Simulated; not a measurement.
Single-point calculation of MnBr2

The run: single-point calculation of MnBr2 (3 atoms in the cell). Method and program: DFT r2SCAN, scalar-relativistic, plane waves, PAW, spin-polarised.

The structure derives from an entry of the Crystallography Open Database. It belongs to a series of runs on one base structure; here: band edges sought over the zone. Figures and captions count atoms from 1; the log counts them from 0 in places.

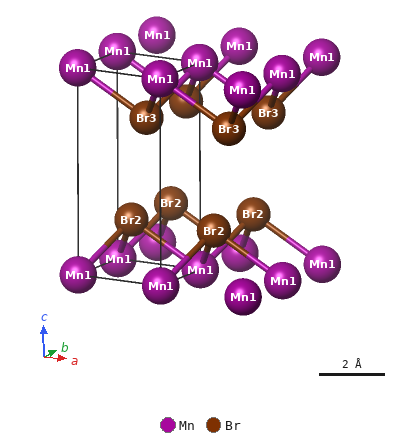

*The structure as given in the input (ball-and-stick view of the cell of the calculation, repeated 2 × 2 × 1, seen slightly off an axis; atoms are numbered from 1 in the order of the input). An atom can appear more than once, as a periodic image.*

Near neighbours in the periodic cell (some may lie outside the picture): Mn has 6 Br at 2.69 to 2.70 Å; Br has 3 Mn at 2.69 to 2.70 Å.

**Input**
```yaml
crystal:
  lattice:
    - [3.8696684849, 0.0, 0.0]
    - [-1.9348342424, 3.3512312121, 0.0]
    - [0.1301082375, 0.0, 6.5054118757]
  atoms:
    - { symbol: Mn, position: [0.0, 0.0, 0.0], spin: 4.97 }
    - { symbol: Br, position: [0.3262484075, 0.6667358274, 0.2317245366] }
    - { symbol: Br, position: [0.6737515925, 0.3332641726, 0.7682754634] }
basis:
  ecutwfc: 500
kpoints:
  mp_grid: { grid: [6, 6, 4] }
  band_path: { path: [VBM, CBM], npoints: 2 }
hamiltonian:
  xc: r2scan
scf:
  occupations: { method: gaussian, width: 0.02 }
output:
  forces: true
  stress: true
  eigenvalues: true
  populations: true
magnetization:
  spin_polarized: true
checkpoint:
  read: start.run
  write: ck
  compress: false
  write_wavefunctions: false
  write_every: 100000
```

Hardware: 1 thread of Arm Neoverse V2, 24 GiB of memory available, shared host.

Run as:
```bash
dft run input.yaml --threads 1 --pin off --max-ram 2560MiB --backend cpu --events-out ev --progress --plain --runs-dir out
```

**What the program printed**
```
Warning: checkpoint.read: spin seed differs: saved 9e40b544795c…, current 57e63a871b15…; the loaded state replaces the seed-built initial guess (but the starting_ns of a DFT+U solve that opens without the state's occupation matrices), so the run may converge into the producing seed's basin, or, where the symmetry group that follows from this deck's starting moments and starting_ns does not hold the saved magnetisation, lose that magnetisation at its first build. Where atoms have moved since the state was saved, this difference can also decide whether moments are moved with them. A self-consistent run of this deck without the state starts from its starting moments and, under a DFT+U term, its starting_ns
Engine: dft, aarch64-unknown-linux-gnu
Pseudopotentials: kind: paw
Pseudopotential: Mn, paw, valence charge 15, recommended cutoff 500 eV (meta_gga), Mn.paw
Pseudopotential: Br, paw, valence charge 7, recommended cutoff 500 eV (meta_gga), Br.paw
Functional definition: r2SCAN
  parameter k0 = 0.174
  parameter k1 = 0.065
  parameter a1 = 4.9479
  exchange = r2scan_x(k0 = k0, k1 = k1, a1 = a1)
  correlation = r2scan_c
Crystal: 3 atoms, lattice volume = 84.363 Å³
Basis set: ecut = 500 eV, 2121 PW (Γ), exchange–correlation on 120×120×192 points (64 copies of the dense FFT grid, shifted against one another)
Bands: 21, of which v1, the nominal top of the filled ones, is band 15 counted from 1 (14 counted from 0)
Symmetry: 2 space group operations
Space group: P-1 (ITA 2), of the structure as read, at distance tolerance 4.4e-5 Å
Magnetic group: BNS 2.4 (UNI 4), of the structure as read, at distance tolerance 4.4e-5 Å
k-points: 76 of 144
Non-local potential: Mn, projectors of the file, l = 0: 3, l = 1: 2, l = 2: 3, l = 3: 1
Non-local potential: Br, projectors of the file, l = 0: 2, l = 1: 2, l = 2: 2
PAW form: soft (Blöchl's): semilocal exchange-correlation on the pseudo side does not see the compensation charge
PAW frozen core: Mn, regenerated for the run's functional (the file was generated under x = pbe(κ = 0.804, μ = 0.2195149727645171), c = pbe(β = 0.06672455060314922))
PAW frozen core: Br, regenerated for the run's functional (the file was generated under x = pbe(κ = 0.804, μ = 0.2195149727645171), c = pbe(β = 0.06672455060314922))
PAW one-centre angular grid: Mn, 590 points (default); XC on 160 Gauss nodes
PAW one-centre angular grid: Br, 302 points (default); XC on 160 Gauss nodes
Initial density: read from a saved state, or passed on in memory by an earlier SCF of this step, an earlier step, the calling program or the single point that the run made first
Stability of the state it starts from, as read at its close in the collinear treatment: not read, because the mixer in use, unlike msr1, does not test its closes by its own steps (another_mixer); its run was given moments
Starting moments: Σ|m| = 4.97 μB on 1 of 3 sites; this step starts from the density that it was given
Initial wavefunctions: pseudopotential atomic-orbital guess
Functional: x = r2scan, c = r2scan; τ floored in thin density (d = 2e-4 eV/Å³)
iter 1 solved again at ethr=3.85e-7 eV; its pass at ethr=3.10e-3 eV (dr2=1.12e-4 eV) is discarded
SCF iter   1: F=—  HF=-9493.427707 eV  |F-HF|=—  |Δ(HF+E_count)|=         —  Δρ=2.67e-6 (↑2.56e-6 ↓2.67e-6)  dr2=8.91e-9  dr2_τ=2.07e-10  dr2_m=1.06e-10  M=5.000 μB ∫|m|=5.002 μB  β_m=1.20  ethr=3.85e-7  ⟨swp⟩=4.1  Hψ=26734  notcnv=0
eigensolver tolerance schedule: the retry pair's looser diagonalisation over-reported the residual by 12531.37 of it (diagonalisation noise at an unbounded share of the residual, at the tolerance the schedule requests for it); recorded, not acted on — ethr = c·dr2/N_el stays at c = 1.0e-1
preconditioner: auto → Resta (q_TF=auto, 2.283 Å⁻¹)  ε∞=3.9  [insulator: Δε(μ)=2.620 eV  Ē_g=10.866 eV  σ=0.020 eV  W_gap=1.00  n_scr=22 (ndim 8)  ℏωp=18.5 eV  f_vac=0.108  D(μ)=0.00/eV (n_scr^D=0)  ε∞_Penn≈3.9]
spin=Collinear: Resta preconditioning applied to the charge; magnetization (m = ρ↑ − ρ↓) channel mixes plain (no charge-response kernel on spin).
SCF iter   2: F=—  HF=-9493.427708 eV  |F-HF|=—  |Δ(HF+E_count)|=   9.73e-7  Δρ=1.91e-6 (↑1.88e-6 ↓1.91e-6)  dr2=4.84e-9  dr2_τ=1.20e-10  dr2_m=9.23e-11  M=5.000 μB ∫|m|=5.002 μB  β_m=1.20  ethr=3.07e-11  ⟨swp⟩=6.9  Hψ=15000  notcnv=0  κ⁻¹=1.0e0(r=1)
SCF iter   3: F=-9493.427708 eV  HF=-9493.427708 eV  |F-HF|=2.09e-9  |Δ(HF+E_count)|=   3.87e-9  Δρ=1.01e-6 (↑1.01e-6 ↓1.01e-6)  dr2=1.52e-9  dr2_τ=4.43e-11  dr2_m=9.82e-11  M=5.000 μB ∫|m|=5.002 μB  ethr=1.67e-11  ⟨swp⟩=2.0  Hψ=8977  notcnv=0
SCF 1 converged in 3 iterations: F = -9493.427708 eV  dr2 = 1.52e-9
  greatest PAW one-centre occupation: 1.006 electrons in one spin orbital (limit 2), on the Mn atom at site 0 (counted from 0), in its partial waves of l = 1
this state was not tested for a lower state beside it, because the mixer in use, unlike msr1, does not test its closes by its own steps (another_mixer; see scf.mixing.algorithm and scf.lower_state_search)
NSCF: frozen V_eff on 112 k-points
NSCF: frozen V_eff on 112 k-points
NSCF: frozen V_eff on 112 k-points
NSCF: frozen V_eff on 112 k-points
NSCF: frozen V_eff on 112 k-points
NSCF: frozen V_eff on 112 k-points
NSCF: frozen V_eff on 51 k-points
NSCF: frozen V_eff on 38 k-points
NSCF: frozen V_eff on 32 k-points
NSCF: frozen V_eff on 32 k-points
NSCF: frozen V_eff on 16 k-points
NSCF: frozen V_eff on 6 k-points
NSCF: frozen V_eff on 3 k-points
SCF converged after 3 iterations
Magnetization: 5.0000 μB (17.0000 up, 12.0000 down)
Absolute magnetization: 5.0016 μB (∫|ρ↑−ρ↓|, with the PAW one-centre terms)
Spin contamination: 0.0087 ħ² per cell (⟨S²⟩ above its minimum at these occupations)
Per-site moments (μB) at R_I (Å): [(4.522216372486898, 1.1109446953223276), (0.08826949532888181, 1.1109446953223276), (0.0882694953288818, 1.1109446953223276)]
Free energy (F): -9493.427708 eV
Harris-Foulkes:  -9493.427708 eV  (|F-HF|=2.09e-9)
Internal energy: -9493.427708 eV  (E = F + TS)
E sigma→0 (E₀):  -9493.427708 eV
Fermi energy:    5.179839 eV
--- Per-component energies (eV) ---
  E_band       = -446.409792
  E_kinetic    = 565.782875
  E_local      = -3825.109541  (includes V_loc(G=0)·N_el)
  E_nonlocal   = 397.228759
  E_hartree    = 1564.788967
  E_xc         = -607.649984
  E_vxc        = -384.858077  (∫ρ·V_xc dr)
  E_paw        = -5860.561796  (= ΣΔE_a)
  E_vpaw       = -351.157357  (= ΣTr[D̂ρ^β])
  E_aug_tail   = -0.000005  (compensation charges beyond the density's cutoff)
  E_vtau       = 22.125663  (kinetic-family band-sum trace: ∫τ·v_τ [+ j·A + Jᵃ·Aᵃ] dr)
  E_ewald      = -1727.307552
  E_core_change = -0.599431  (= ΣΔE_core)
  E_smearing   = -0.000000  (= −TS)
  E_closure    = 0.000000  (closes the sum)
  Σ components = -9493.427708   (vs F -9493.427708, Δ=0.00e0)
--- Forces (eV/Å), atoms counted from 1 ---
  atom   1  Mn     0.00000000     0.00000000     0.00000000
  atom   2  Br    -0.00049176    -0.00002287    -0.00020093
  atom   3  Br     0.00049176     0.00002287     0.00020093
  max |Σ_I F_I| component: 0.00e0 eV/Å
--- Stress (GPa, compression-positive) ---
        0.003388       0.012251      -0.057684
        0.012251       0.004404      -0.006114
       -0.057682      -0.006114       0.039217
  P = ⅓ Tr σ = 0.0157 GPa (0.157 kbar)
--- Band table (eV; the first three rows and the last of 152) ---
  k-point 0 ↑: bands = ["-80.6464", "-48.1402", "-48.1351", "-48.1341", "-11.5482", "-10.9151", "-0.9261", "0.1071", "0.1133", "1.3281", "1.3289", "1.7174", "2.5098", "2.5171", "2.5856", "3.7976", "3.8028", "7.4694", "9.2705", "12.2884", "12.2936"]
  k-point 1 ↑: bands = ["-80.6464", "-48.1402", "-48.1351", "-48.1341", "-11.5086", "-10.9653", "-0.7217", "0.1135", "0.1171", "1.3278", "1.3285", "1.6949", "2.1715", "2.4819", "2.4882", "3.8277", "3.8346", "8.0021", "9.2932", "12.2226", "12.2321"]
  k-point 2 ↑: bands = ["-80.6464", "-48.1402", "-48.1351", "-48.1341", "-11.4604", "-11.0240", "-0.4604", "0.1200", "0.1211", "1.3274", "1.3281", "1.5560", "1.8525", "2.4478", "2.4667", "3.8521", "3.8699", "8.6183", "9.2539", "12.1567", "12.1801"]
  k-point 75 ↓: bands = ["-74.2663", "-41.7856", "-41.7811", "-41.7797", "-10.7514", "-10.7050", "-0.5807", "-0.0903", "1.6537", "1.6746", "1.6857", "1.8080", "6.5066", "7.3926", "7.4417", "7.9277", "8.1116", "9.8182", "10.2628", "12.1186", "13.3239"]
--- Löwdin populations: 3 sites ---
  site symbol       q [e]    m [muB]
     0     Mn     13.8620     4.7127
     1     Br      7.4944     0.1334
     2     Br      7.4944     0.1334
  spilling = 0.005144 (of n_electrons = 29.000000)
```

**File populations.tsv**
```
# site	symbol	l	j	q_up	q_dn
# orbitals = lowdin
# n_electrons = 29.000000
# spilling = 0.005144
0	Mn	0_3S	-	0.999882	0.999917
0	Mn	0_4S	-	0.298872	0.243961
0	Mn	1_3P	-	2.999862	2.999630
0	Mn	2_3D	-	4.988714	0.331124
1	Br	0_4S	-	0.969851	0.957335
1	Br	1_4P	-	2.844040	2.723202
2	Br	0_4S	-	0.969851	0.957335
2	Br	1_4P	-	2.844040	2.723202
```

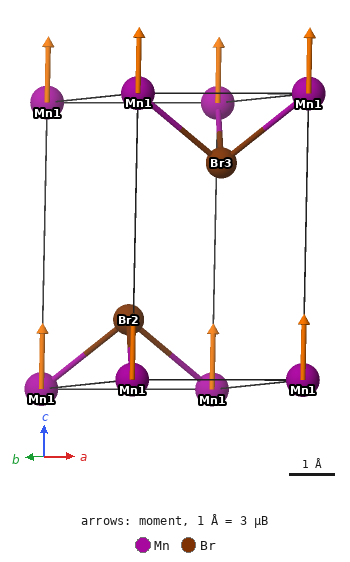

*Magnetic moments of the sites as orange arrows (ball-and-stick view of the cell of the calculation, seen at an oblique angle; atoms are numbered from 1 in the order of the input); small moments hardly show. The run is collinear, so the axis drawn is arbitrary.*

Site moments: Mn1 (4.52 μB); Br2, Br3 (0.09 μB). They are counted near the atoms and needn't add up to the moment of the cell.

**Key numbers**

| quantity | value |
| --- | --- |
| outcome | converged |
| space group (tolerance 0.01 Å) | P-1 (2) |
| electrons treated | 29 |
| free energy | −9493.4277 eV |
| Fermi energy | 5.180 eV |
| gap on the k-point mesh | 2.62 eV |
| gap on the band path | 2.62 eV |
| net moment of the cell | 5.00 μB |
| integrated absolute moment | 5.00 μB |
| pressure | 0.02 GPa |
| largest force (length of the vector) | 0.001 eV/Å |
| wall time | 2.2 min |
| peak memory | 0.69 GiB |

The electronic state found may not be the lowest one. Warnings of the run: the state was not tested for a lower one.
